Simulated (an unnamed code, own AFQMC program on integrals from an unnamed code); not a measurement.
# AlGeH₂ (doublet): quantum Monte Carlo beside coupled cluster at scale of all distances = 1.475, cc-pVDZ

Aim: compute AlGeH₂ (doublet) with auxiliary-field quantum Monte Carlo on the same integrals as coupled cluster, and set the energies side by side.

The runs use the unnamed code, Gaussian basis, and an in-house AFQMC program on its integrals; all values are calculated; cc-pVDZ, frozen cores.

The runs, in order: PBE (unrestricted); r2SCAN (unrestricted); PBE0 (unrestricted); B3LYP (unrestricted); wB97M-V (unrestricted); B2PLYP (unrestricted); CCSD(T) on UHF; CCSDT(Q) on UHF; Phaseless AFQMC, CISD trial on UHF; Phaseless AFQMC, single-determinant trial on UHF.

8 further runs of the same task are left out: 1 for a known fault of the program, 7 that didn't finish. Runs told in other sessions of the task aren't counted.

### Step 1. What is computed

The geometry derives from a PBE0/def2-TZVP stationary point (not a proven minimum). All distances are scaled together. No spin-orbit coupling is included. The filled d shell of Ge may be among the frozen orbitals whatever the setting's name suggests.

4 atoms, charge 0, spin multiplicity 2.

Atoms are counted from 1 here; the program's logs count them from 0.

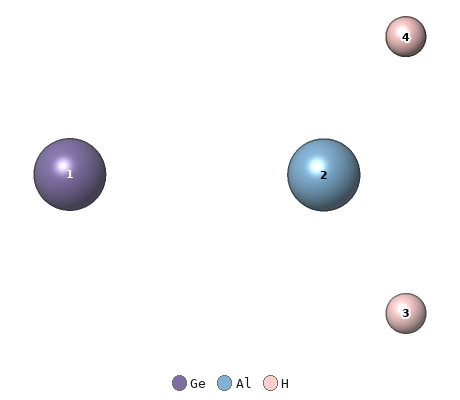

The structure; germanium purple, aluminium light blue, hydrogen pink; atoms are numbered from 1 in the order of the file.

### Step 2. PBE (unrestricted)

in.yaml reads:

```yaml
crystal:
  periodic: [false, false, false]
  atoms:
    - {symbol: Ge, position_ang: [0.000000, 0.000000, 1.081818]}
    - {symbol: Al, position_ang: [0.000000, 0.000000, -2.626635]}
    - {symbol: H, position_ang: [0.000000, -2.027575, -3.825925]}
    - {symbol: H, position_ang: [0.000000, 2.027575, -3.825925]}
basis:
  gaussian: {orbitals: cc-pVDZ}
magnetization: {spin_polarized: true, initial_magnetization: 1}
hamiltonian: {xc: {name: PBE}}
output: {orbitals: {seedname: orbitals}}
```

Run with:

```
> dft run in.yaml --threads 1 --pin off --events-out ev --progress --plain --max-ram 1382MiB
```

Log:

```text
Functional definition: PBE
  name "PBE"
  cite "Perdew, Burke & Ernzerhof, Phys. Rev. Lett. 77, 3865 (1996) doi:10.1103/PhysRevLett.77.3865"
  parent pbe
  parameter kappa = 0.804
  parameter beta = 0.06672455060314922
  exchange = pbe_x(kappa = kappa, mu = beta*pi^2/3)
  correlation = pbe_c(beta = beta)
595 factors; integrals over basis functions are off by at most 8.7e-4 eV
mean field evaluation 1: about -63124.0567 eV, gradient 1.6e1 eV
mean field evaluation 2: about -63038.4568 eV, gradient 6.0e1 eV
mean field evaluation 4: about -63126.9203 eV, gradient 1.0e1 eV
mean field evaluation 8: about -63128.3882 eV, gradient 3.8e-1 eV
mean field evaluation 16: about -63128.3959 eV, gradient 3.8e-3 eV
mean field evaluation 32: about -63127.5828 eV, gradient 4.3e0 eV
mean field evaluation 64: about -63127.6936 eV, gradient 1.8e-4 eV
mean field evaluation 96: about -63128.2107 eV, gradient 9.7e-1 eV
mean field evaluation 128: about -63125.7088 eV, gradient 6.3e0 eV
mean field evaluation 160: about -63126.4964 eV, gradient 1.8e0 eV
mean field -63128.39590767 eV, -2319.9257596433 hartree, gradient 2.6e-6 eV, S^2 0.963481; 16 other end points of the search recorded, 0 dependent functions left out
reference -63128.39594907 eV, -2319.9257611647 hartree; 24, 23 occupied and 31, 32 virtual orbitals, 595 factors
Total energy: -63128.39594907 eV, -2319.9257611647 hartree
```

It took 9.5 s on 1 thread of Intel Xeon 6975P-C (Granite Rapids), shared host.

From the report: ⟨S²⟩ of the determinant 0.963 (pure doublet: 0.75).

### Step 3. r2SCAN (unrestricted)

Edit in.yaml of step 2 so:

```diff
@@ -10,3 +10,2 @@
 magnetization: {spin_polarized: true, initial_magnetization: 1}
-hamiltonian: {xc: {name: PBE}}
-output: {orbitals: {seedname: orbitals}}
+hamiltonian: {xc: {name: r2SCAN}}
```

Same command.

Log, cut to the lines that bear on the results:

```text
Functional definition: r2SCAN
  name "r2SCAN"
  cite "Furness, Kaplan, Ning, Perdew & Sun, J. Phys. Chem. Lett. 11, 8208 (2020) doi:10.1021/acs.jpclett.0c02405"
  cite "Furness, Kaplan, Ning, Perdew & Sun, J. Phys. Chem. Lett. 11, 9248 (2020) doi:10.1021/acs.jpclett.0c03077"
  parent r2scan
[...]
595 factors; integrals over basis functions are off by at most 8.7e-4 eV
[...]
mean field -63139.29800364 eV, -2320.3264042804 hartree, gradient 3.9e-6 eV, S^2 1.296993; 16 other end points of the search recorded, 0 dependent functions left out
reference -63139.29801884 eV, -2320.3264048392 hartree; 24, 23 occupied and 31, 32 virtual orbitals, 595 factors
Total energy: -63139.29801884 eV, -2320.3264048392 hartree
```

Run time: 22 s. Hardware: 1 thread of Intel Xeon 6975P-C (Granite Rapids), shared host.

From the report: ⟨S²⟩ of the determinant 1.297 (pure doublet: 0.75). The determinant of r2SCAN (⟨S²⟩ 1.30) is far from a pure spin state, so its energy mixes those of several spin states; that is harmless only where they are near-degenerate.

### Step 4. PBE0 (unrestricted)

Edit in.yaml of step 3 so:

```diff
@@ -10,2 +10,3 @@
 magnetization: {spin_polarized: true, initial_magnetization: 1}
-hamiltonian: {xc: {name: r2SCAN}}
+hamiltonian: {xc: {name: PBE0}}
+output: {orbitals: {seedname: orbitals}}
```

The command is unchanged.

Log, cut to the lines that bear on the results:

```text
Functional definition: PBE0
  name "PBE0"
  cite "Adamo & Barone, J. Chem. Phys. 110, 6158 (1999) doi:10.1063/1.478522"
  cite "Perdew, Burke & Ernzerhof, Phys. Rev. Lett. 77, 3865 (1996) doi:10.1103/PhysRevLett.77.3865"
  parent pbe
[...]
595 factors; integrals over basis functions are off by at most 8.7e-4 eV
[...]
mean field -63130.17884478 eV, -2319.9912813736 hartree, gradient 8.1e-6 eV, S^2 1.322323; 8 other end points of the search recorded, 0 dependent functions left out
reference -63130.17887623 eV, -2319.9912825293 hartree; 24, 23 occupied and 31, 32 virtual orbitals, 595 factors
Total energy: -63130.17887623 eV, -2319.9912825293 hartree
```

It took 10 s on 1 thread of Intel Xeon 6975P-C (Granite Rapids), shared host.

From the report: ⟨S²⟩ of the determinant 1.322 (pure doublet: 0.75). The determinant of PBE0 (⟨S²⟩ 1.32) is far from a pure spin state, so its energy mixes those of several spin states; that is harmless only where they are near-degenerate.

### Step 5. B3LYP (unrestricted)

Edit in.yaml of step 4 so:

```diff
@@ -10,3 +10,2 @@
 magnetization: {spin_polarized: true, initial_magnetization: 1}
-hamiltonian: {xc: {name: PBE0}}
-output: {orbitals: {seedname: orbitals}}
+hamiltonian: {xc: {name: B3LYP}}
```

The command is unchanged.

Log, cut to the lines that bear on the results:

```text
Functional definition: B3LYP
  name "B3LYP"
  cite "Stephens, Devlin, Chabalowski & Frisch, J. Phys. Chem. 98, 11623 (1994) doi:10.1021/j100096a001"
  cite "Becke, Phys. Rev. A 38, 3098 (1988) doi:10.1103/PhysRevA.38.3098"
  cite "Lee, Yang & Parr, Phys. Rev. B 37, 785 (1988) doi:10.1103/PhysRevB.37.785"
  cite "Vosko, Wilk & Nusair, Can. J. Phys. 58, 1200 (1980) doi:10.1139/p80-159"
[...]
595 factors; integrals over basis functions are off by at most 8.7e-4 eV
[...]
mean field -63142.63253243 eV, -2320.4489459533 hartree, gradient 1.7e-6 eV, S^2 1.222004; 15 other end points of the search recorded, 0 dependent functions left out
reference -63142.63279248 eV, -2320.4489555099 hartree; 24, 23 occupied and 31, 32 virtual orbitals, 595 factors
Total energy: -63142.63279248 eV, -2320.4489555099 hartree
```

Run time: 14 s. Hardware: 1 thread of Intel Xeon 6975P-C (Granite Rapids), shared host.

From the report: ⟨S²⟩ of the determinant 1.222 (pure doublet: 0.75).

### Step 6. wB97M-V (unrestricted)

Edit in.yaml of step 5 so:

```diff
@@ -10,2 +10,3 @@
 magnetization: {spin_polarized: true, initial_magnetization: 1}
-hamiltonian: {xc: {name: B3LYP}}
+hamiltonian: {xc: {name: wB97M-V}}
+output: {orbitals: {seedname: orbitals}}
```

Same command.

Log, cut to the lines that bear on the results:

```text
Functional definition: wB97M-V
  name "wB97M-V"
  cite "Mardirossian & Head-Gordon, J. Chem. Phys. 144, 214110 (2016) doi:10.1063/1.4952647"
  cite "Becke, J. Chem. Phys. 107, 8554 (1997) doi:10.1063/1.475007"
  cite "Vydrov & Van Voorhis, J. Chem. Phys. 133, 244103 (2010) doi:10.1063/1.3521275"
  # Of w^i u^j: cxij and so on, Table III.
[...]
  gx(w, u) = 1 - cx + cx01*u + cx10*w
  gss(w, u) = css00 + css04*u^4 + css10*w + css20*w^2 + css43*w^4*u^3
  gos(w, u) = cos00 + cos10*w + (cos20 + cos21*u)*w^2 + (cos60 + cos61*u)*w^6
[...]
      + integral(e_c_pw_mod_opposite_spin*gos(b97_w_opposite, b97_u_opposite)) + vv10(b, c)
595 factors; integrals over basis functions are off by at most 8.7e-4 eV
187 factors; integrals over basis functions are off by at most 1.5e-5 eV
[...]
mean field -63136.57715443 eV, -2320.2264149161 hartree, gradient 3.9e-6 eV, S^2 1.472773; 10 other end points of the search recorded, 0 dependent functions left out
reference -63136.57720021 eV, -2320.2264165987 hartree; 24, 23 occupied and 31, 32 virtual orbitals, 595 factors
Total energy: -63136.57720021 eV, -2320.2264165987 hartree
```

Run time: 43 s. Hardware: 1 thread of Intel Xeon 6975P-C (Granite Rapids), shared host; peak memory 0.28 GiB.

From the report: ⟨S²⟩ of the determinant 1.473 (pure doublet: 0.75). The determinant of wB97M-V (⟨S²⟩ 1.47) is far from a pure spin state, so its energy mixes those of several spin states; that is harmless only where they are near-degenerate.

### Step 7. B2PLYP (unrestricted)

Edit in.yaml of step 6 so:

```diff
@@ -10,3 +10,3 @@
 magnetization: {spin_polarized: true, initial_magnetization: 1}
-hamiltonian: {xc: {name: wB97M-V}}
-output: {orbitals: {seedname: orbitals}}
+hamiltonian: {xc: {name: B2PLYP}}
+correlation: {electrons: outside_noble_gas}
```

Launched as before.

Log, cut to the lines that bear on the results:

```text
Functional definition: B2PLYP
  name "B2PLYP"
  cite "Grimme, J. Chem. Phys. 124, 034108 (2006) doi:10.1063/1.2148954"
  cite "Becke, Phys. Rev. A 38, 3098 (1988) doi:10.1103/PhysRevA.38.3098"
  cite "Lee, Yang & Parr, Phys. Rev. B 37, 785 (1988) doi:10.1103/PhysRevB.37.785"
[...]
595 factors; integrals over basis functions are off by at most 8.7e-4 eV
[...]
mean field -63124.71102377 eV, -2319.7903426578 hartree, gradient 2.8e-8 eV, S^2 1.594449; 10 other end points of the search recorded, 0 dependent functions left out
19 core orbitals not correlated: weight in the atoms' cores, before any rotation towards them, 1.000 or more for the frozen orbitals, at most 0.000 for the correlated occupied ones
reference -63124.71118847 eV, -2319.7903487103 hartree; 5, 4 occupied and 31, 32 virtual orbitals, 595 factors
second order -3.68582277 eV of doubles, -0.00000000 eV of singles
Total energy: -63125.70636062 eV, -2319.8269206121 hartree
```

Wall time 10 s (1 thread of Intel Xeon 6975P-C (Granite Rapids), shared host).

From the report: ⟨S²⟩ of the determinant 1.594 (pure doublet: 0.75). The determinant of B2PLYP (⟨S²⟩ 1.59) is far from a pure spin state, so its energy mixes those of several spin states; that is harmless only where they are near-degenerate.

(Continued in part 2 of 2.)
